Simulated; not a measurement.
# Run report: Lu2Mo2C3, single-point calculation

- system: Lu2Mo2C3 (C2/m, 7 atoms in the cell)
- method: DFT PBE, scalar-relativistic, plane waves, PAW, no spin polarisation

The structure derives from a Materials Project entry. Figures and captions count atoms from 1; the log counts them from 0 in places.

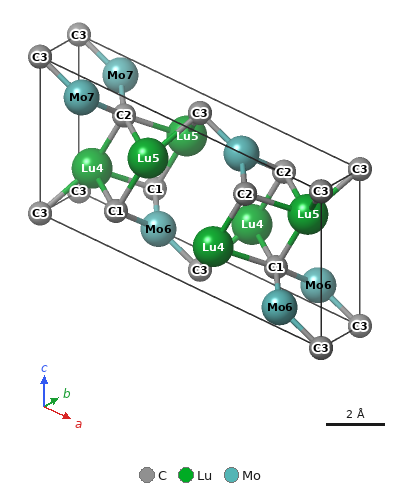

The structure as given in the input (ball-and-stick view of the cell 2 times as large as that of the calculation, set on its symmetry axes, seen slightly off an axis; atoms are numbered from 1 in the order of the input). An atom can appear more than once, as a periodic image.

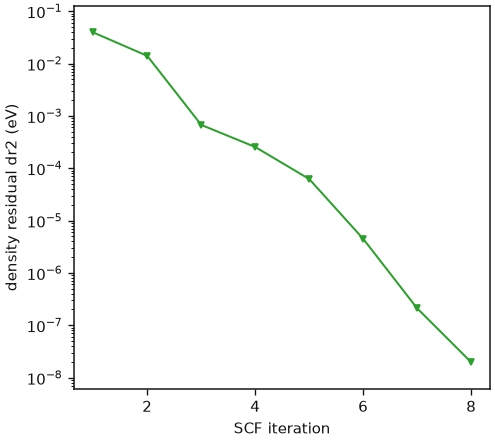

Convergence of the self-consistent field: density residual dr2 against the SCF iteration. The residual falls at every step.

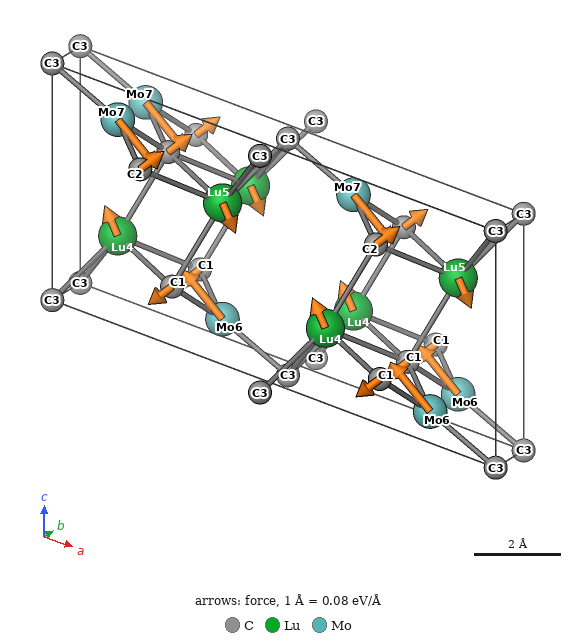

Forces on the atoms as orange arrows (ball-and-stick view of the cell 2 times as large as that of the calculation, set on its symmetry axes, seen slightly off an axis; bonded neighbours outside the cell are drawn too; atoms are numbered from 1 in the order of the input). The largest act on Mo6, Mo7 (0.12 eV/Å); Lu4, Lu5 (0.06 eV/Å); C1, C2 (0.06 eV/Å). The geometry is not a stationary point of this energy.

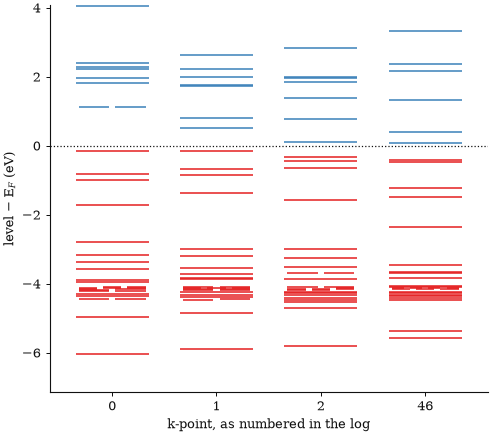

Kohn–Sham levels near the Fermi level (dotted) at the few k-points that the log prints; levels within 0.02 eV of each other stand side by side. The system is metallic on the full mesh.

The input and output of the run follow.

### Input file
```yaml
crystal:
  lattice:
    - [5.61932597, -1.66983822, 0.0]
    - [5.61932597, 1.66983822, 0.0]
    - [-1.84389441, 0.0, 5.28461417]
  atoms:
    - { symbol: C, position: [0.27007572, 0.27007572, 0.24816161] }
    - { symbol: C, position: [0.72992428, 0.72992428, 0.75183839] }
    - { symbol: C, position: [0.0, 0.0, 0.0] }
    - { symbol: Lu, position: [0.61596416, 0.61596416, 0.31730211] }
    - { symbol: Lu, position: [0.38403584, 0.38403584, 0.68269789] }
    - { symbol: Mo, position: [0.85221964, 0.85221964, 0.13279436] }
    - { symbol: Mo, position: [0.14778036, 0.14778036, 0.86720564] }
basis:
  ecutwfc: 420
kpoints:
  mp_grid: { grid: [6, 6, 4] }
hamiltonian:
  xc: pbe
scf:
  occupations: { method: gaussian, width: 0.1 }
output:
  forces: true
  stress: true
  eigenvalues: true
```

Command:
```bash
dft run input.yaml --threads 8 --pin off --max-ram 14336MiB --backend cpu --events-out ev --progress --plain --runs-dir out
```

### Log
```
Engine: dft, aarch64-unknown-linux-gnu
Pseudopotentials: kind: paw
Pseudopotential: C, paw, valence charge 4, recommended cutoff 420 eV (normal), C.paw
Pseudopotential: Lu, paw, valence charge 25, recommended cutoff 420 eV (normal), Lu.paw
Pseudopotential: Mo, paw, valence charge 14, recommended cutoff 420 eV (normal), Mo.paw
Functional definition: PBE
  parameter kappa = 0.804
  parameter beta = 0.06672455060314922
  exchange = pbe_x(kappa = kappa, mu = beta*pi^2/3)
  correlation = pbe_c(beta = beta)
Crystal: 7 atoms, lattice volume = 99.175 Å³
Basis set: ecut = 420 eV, 1953 PW (Γ), exchange–correlation on 80×80×80 points (8 copies of the dense FFT grid, shifted against one another)
Bands: 54, of which v1, the nominal top of the filled ones, is band 45 counted from 1 (44 counted from 0)
Symmetry: 4 space group operations
Space group: C2/m (ITA 12), of the structure as read, at distance tolerance 4.6e-5 Å
k-points: 47 of 144
Non-local potential: C, projectors of the file, l = 0: 2, l = 1: 2, l = 2: 1
Non-local potential: Lu, projectors of the file, l = 0: 3, l = 1: 2, l = 2: 2, l = 3: 3
Non-local potential: Mo, projectors of the file, l = 0: 3, l = 1: 2, l = 2: 2, l = 3: 1
PAW form: soft (Blöchl's): semilocal exchange-correlation on the pseudo side does not see the compensation charge
PAW one-centre angular grid: C, 110 points (default); XC on 64 Gauss nodes
PAW one-centre angular grid: Lu, 590 points (default); XC on 64 Gauss nodes
PAW one-centre angular grid: Mo, 590 points (default); XC on 64 Gauss nodes
Initial density: superposition of atomic densities (neutral atoms: chi_scale 0, normalization atom), corrected by the library's trained network
Initial wavefunctions: pseudopotential atomic-orbital guess
Functional: x = pbe(κ = 0.804, μ = 0.2195149727645171), c = pbe(β = 0.06672455060314922)
SCF iter   1: F=—  HF=-40132.204584 eV  |F-HF|=—  |Δ(HF+E_count)|=         —  Δρ=6.56e-3  dr2=3.92e-2  ethr=1.77e-3  ⟨swp⟩=7.2  Hψ=10949  notcnv=0
preconditioner: auto → Kerker (q_TF=auto, 2.685 Å⁻¹)  [metal: Δε(μ)=0.056 eV  Ē_g=10.733 eV  σ=0.100 eV  W_gap=0.29  n_scr=36 (ndim 8)  ℏωp=31.2 eV  f_vac=0.000  D(μ)=2.01/eV (n_scr^D=6)]
SCF iter   2: F=—  HF=-40132.195422 eV  |F-HF|=—  |Δ(HF+E_count)|=   9.16e-3  Δρ=3.79e-3  dr2=1.40e-2  ethr=4.36e-5  ⟨swp⟩=2.0  Hψ=5182  notcnv=0  defer=8
SCF iter   3: F=—  HF=-40132.194815 eV  |F-HF|=—  |Δ(HF+E_count)|=   6.07e-4  Δρ=9.09e-4  dr2=6.72e-4  ethr=1.55e-5  ⟨swp⟩=2.0  Hψ=3774  notcnv=0  defer=8
SCF iter   4: F=—  HF=-40132.194198 eV  |F-HF|=—  |Δ(HF+E_count)|=   6.17e-4  Δρ=5.24e-4  dr2=2.54e-4  ethr=7.47e-7  ⟨swp⟩=3.0  Hψ=6018  notcnv=0  defer=8
SCF iter   5: F=—  HF=-40132.194129 eV  |F-HF|=—  |Δ(HF+E_count)|=   6.91e-5  Δρ=2.36e-4  dr2=6.21e-5  ethr=2.82e-7  ⟨swp⟩=2.5  Hψ=4942  notcnv=0  defer=8
SCF iter   6: F=—  HF=-40132.194121 eV  |F-HF|=—  |Δ(HF+E_count)|=   8.34e-6  Δρ=6.51e-5  dr2=4.47e-6  ethr=6.89e-8  ⟨swp⟩=2.0  Hψ=3954  notcnv=0  defer=8
SCF iter   7: F=—  HF=-40132.194120 eV  |F-HF|=—  |Δ(HF+E_count)|=   3.36e-7  Δρ=1.45e-5  dr2=2.10e-7  ethr=4.97e-9  ⟨swp⟩=2.0  Hψ=4452  notcnv=0  defer=8
SCF iter   8: F=-40132.194120 eV  HF=-40132.194120 eV  |F-HF|=4.84e-9  |Δ(HF+E_count)|=   8.87e-9  Δρ=5.72e-6  dr2=1.96e-8  ethr=1.11e-10  ⟨swp⟩=12.9  Hψ=16060  notcnv=0
SCF 1 converged in 8 iterations: F = -40132.194120 eV  dr2 = 1.96e-8
  greatest PAW one-centre occupation: 0.998 electrons in one spin orbital (limit 2), on the Mo atom at site 6 (counted from 0), in its partial waves of l = 0
SCF converged after 8 iterations
Free energy (F): -40132.194120 eV
Harris-Foulkes:  -40132.194120 eV  (|F-HF|=4.84e-9)
Internal energy: -40132.184040 eV  (E = F + TS)
E sigma→0 (E₀):  -40132.189080 eV
Entropy (-TS):   -0.010081 eV (-1.440 meV/atom)
Fermi energy:    16.708398 eV
--- Per-component energies (eV) ---
  E_band       = 48.099365
  E_kinetic    = 1989.803760
  E_local      = -15075.140288  (includes V_loc(G=0)·N_el)
  E_nonlocal   = 1511.976549
  E_hartree    = 6189.319883
  E_xc         = -951.779449
  E_vxc        = -1159.037039  (∫ρ·V_xc dr)
  E_paw        = -21444.792533  (= ΣΔE_a)
  E_vpaw       = 401.852679  (= ΣTr[D̂ρ^β])
  E_aug_tail   = 0.000148  (compensation charges beyond the density's cutoff)
  E_ewald      = -12351.572110
  E_smearing   = -0.010081  (= −TS)
  E_closure    = 0.000000  (closes the sum)
  Σ components = -40132.194120   (vs F -40132.194120, Δ=0.00e0)
--- Forces (eV/Å), atoms counted from 1 ---
  atom   1  C     -0.03259514     0.00000000    -0.04954070
  atom   2  C      0.03259514     0.00000000     0.04954070
  atom   3  C     -0.00000000     0.00000000    -0.00000000
  atom   4  Lu    -0.04331734     0.00000000     0.04665316
  atom   5  Lu     0.04331734     0.00000000    -0.04665316
  atom   6  Mo    -0.10311262     0.00000000     0.06216168
  atom   7  Mo     0.10311262     0.00000000    -0.06216168
  max |Σ_I F_I| component: 1.39e-17 eV/Å
--- Stress (GPa, compression-positive) ---
       -0.394066       0.000000      -0.372422
        0.000000      -0.543846      -0.000000
       -0.372420      -0.000000       0.032313
  P = ⅓ Tr σ = -0.3019 GPa (-3.019 kbar)
--- Band table (eV; the first three rows and the last of 47) ---
  k-point 0: bands = ["-44.4474", "-44.3676", "-38.6298", "-38.6157", "-18.8352", "-18.6253", "-18.5971", "-18.4726", "-18.3948", "-18.3078", "-9.5336", "-9.4333", "-9.4224", "-9.2360", "-9.2130", "-9.2071", "4.6395", "6.1527", "7.0686", "10.6819", "11.7416", "12.2624", "12.2795", "12.3554", "12.4127", "12.4925", "12.5093", "12.5314", "12.5494", "12.5643", "12.5712", "12.5838", "12.5858", "12.5995", "12.6027", "12.7568", "12.8150", "13.1230", "13.3430", "13.5476", "13.9247", "15.0034", "15.7038", "15.8771", "16.5704", "17.8199", "17.8374", "18.5387", "18.6772", "18.9282", "18.9789", "19.1090", "20.7488", "21.6006"]
  k-point 1: bands = ["-44.4474", "-44.3676", "-38.6287", "-38.6168", "-18.8343", "-18.6244", "-18.5972", "-18.4709", "-18.3947", "-18.3089", "-9.5151", "-9.4424", "-9.4122", "-9.2481", "-9.2440", "-9.2001", "4.9175", "6.0623", "6.8840", "10.8263", "11.8563", "12.2350", "12.2517", "12.3277", "12.3862", "12.4576", "12.5145", "12.5252", "12.5466", "12.5645", "12.5740", "12.5741", "12.5918", "12.6091", "12.6121", "12.8583", "12.8862", "12.9918", "13.1525", "13.5236", "13.7132", "15.3496", "15.8651", "16.0463", "16.5660", "17.2162", "17.5010", "18.4396", "18.4787", "18.7151", "18.9432", "19.3395", "21.2714", "21.2979"]
  k-point 2: bands = ["-44.4473", "-44.3676", "-38.6275", "-38.6181", "-18.8334", "-18.6234", "-18.5972", "-18.4691", "-18.3945", "-18.3100", "-9.4981", "-9.4512", "-9.3840", "-9.3001", "-9.2499", "-9.1950", "5.3719", "5.8149", "6.6862", "10.8968", "12.0029", "12.1735", "12.2434", "12.2987", "12.3712", "12.4289", "12.4631", "12.5308", "12.5311", "12.5505", "12.5617", "12.5699", "12.5786", "12.6044", "12.6206", "12.8520", "13.0118", "13.0200", "13.1946", "13.4535", "13.7261", "15.1262", "16.0708", "16.2616", "16.3706", "16.8304", "17.4934", "18.0941", "18.5598", "18.6774", "18.7151", "19.5391", "21.4002", "21.6108"]
  k-point 46: bands = ["-44.4473", "-44.3676", "-38.6288", "-38.6169", "-18.8285", "-18.6307", "-18.5984", "-18.4663", "-18.3934", "-18.3073", "-9.5437", "-9.4939", "-9.3933", "-9.2406", "-9.2106", "-9.2034", "5.8200", "5.8267", "6.2581", "11.1452", "11.3388", "12.2306", "12.3045", "12.3554", "12.3919", "12.4383", "12.4823", "12.5569", "12.5603", "12.5634", "12.5777", "12.5810", "12.5949", "12.5951", "12.6240", "12.6520", "12.8674", "13.0186", "13.0409", "13.2597", "14.3394", "15.2335", "15.4883", "16.2245", "16.2896", "16.7982", "17.1164", "18.0335", "18.8663", "19.0653", "20.0333", "20.8647", "20.9379", "21.2308"]
```

### Results in brief

```json
{"quantity": "outcome", "value": "converged"}
{"quantity": "space group (tolerance 0.01 Å)", "value": "C2/m (12)"}
{"quantity": "electrons treated", "value": "90"}
{"quantity": "free energy", "value": "−40132.1941 eV"}
{"quantity": "Fermi energy", "value": "16.708 eV"}
{"quantity": "gap on the k-point mesh", "value": "none (metallic)"}
{"quantity": "pressure", "value": "−0.30 GPa"}
{"quantity": "largest force (length of the vector)", "value": "0.120 eV/Å"}
{"quantity": "hardware", "value": "8 threads of Arm Neoverse N1, 24 GiB of memory available, shared host"}
{"quantity": "wall time", "value": "4.7 s (CPU time 31 s)"}
{"quantity": "peak memory", "value": "0.68 GiB"}
```
